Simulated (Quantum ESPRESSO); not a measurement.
# Tb: what the fields show

```yaml
crystal:
  lattice:
    - [4.02000, 0.00000, 0.00000]
    - [0.00000, 4.02000, 0.00000]
    - [0.00000, 0.00000, 4.02000]
  atoms:
    - { symbol: Tb, position: [0.00000, 0.00000, 0.00000] }
    - { symbol: Tb, position: [0.50000, 0.50000, 0.50000] }
```

Space group Im-3m; computed pressure about −5 GPa in this cell; spin-polarised.

Method: Quantum ESPRESSO Kohn-Sham DFT of a periodic cell, LDA, JTH 2.0 LDA (Quantum ESPRESSO 7.5).

The density is the valence pseudo-density of a pseudopotential calculation; it isn't the true density close to the nuclei.

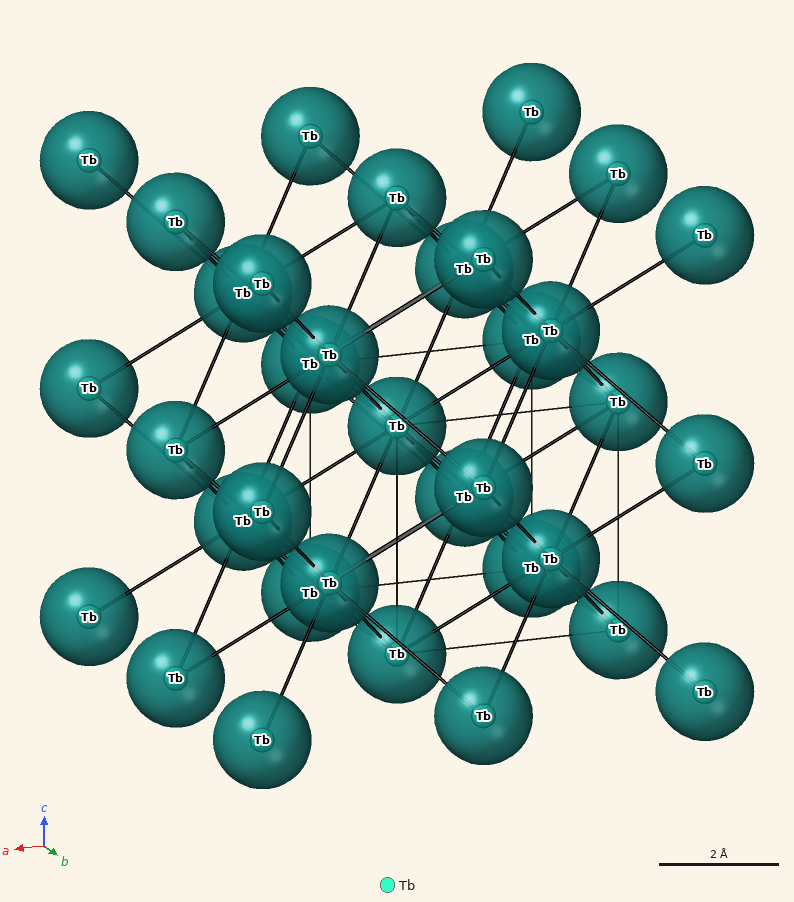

Figure 1. Isosurface of the magnetisation density (up minus down) at +0.8 e/Å³ (teal), seen at an oblique angle. Sticks mark near contacts.

**Which atoms carry the moments, and with what signs?**

The spin density sits on Tb: +5.9 μB (×2) in one cell of 2 atoms: parallel moments, as they must be, since the calculation's own cell holds one magnetic site. The cell of the calculation (1 atoms) carries 6.0 μB net.

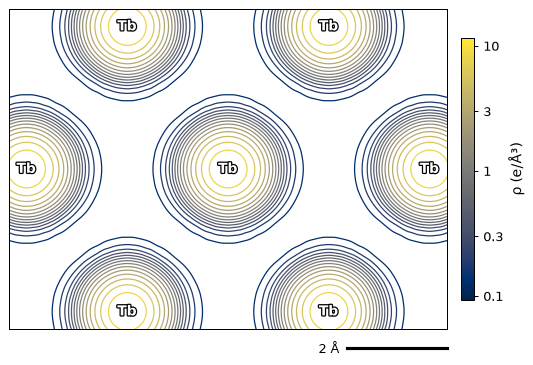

Figure 2. Valence pseudo-density on the (110) plane of the conventional cell.

**Read the bonding off the picture.**

Atoms in the plane: Tb. Tb–Tb (3.48 Å): ρ is about 0.1 e/Å³ halfway. Between the atoms the lowest density in this plane is 0.09 e/Å³.

Run time: the LDA single point behind this took 1.8 min (wall time) on one thread of AMD EPYC 9R14 (Zen 4). The host was shared, so the time is rough.
